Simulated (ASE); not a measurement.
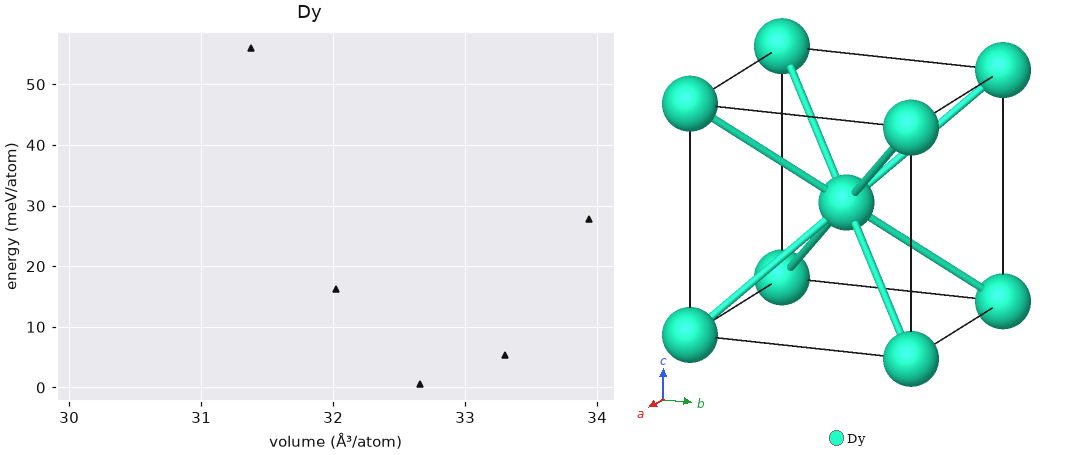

Plotted: energy against volume for Dy, space group Im-3m (No. 229). The conventional cell is drawn beside the plot.

Cell as given: a = 3.465 Å, b = 3.465 Å, c = 3.465 Å, α = 109.47°, β = 109.47°, γ = 109.47°; 1 atom.

How it was computed, with ASE ASE 3.29.0: interatomic potential or force field; energies at scaled volumes of the given cell, shape and fractions fixed unless a setting frees them, counted from the fit's minimum, third-order Birch-Murnaghan fit.

```
   setting  value
    method  Morse
potentials  Morse
```

The points at volume 30.10 Å³/atom and 30.74 Å³/atom are left out of the plot. What values does the calculation give there?

```
volume (Å³/atom)  energy (meV/atom)
           30.10                223
           30.74                123
```

Keep in mind: pair parameters drawn not fitted.

Time and hardware: a run of the ASE calculation behind this took 0.82 s of wall time on one thread of Arm Neoverse V1. The host was shared with other jobs, which can slow a run.
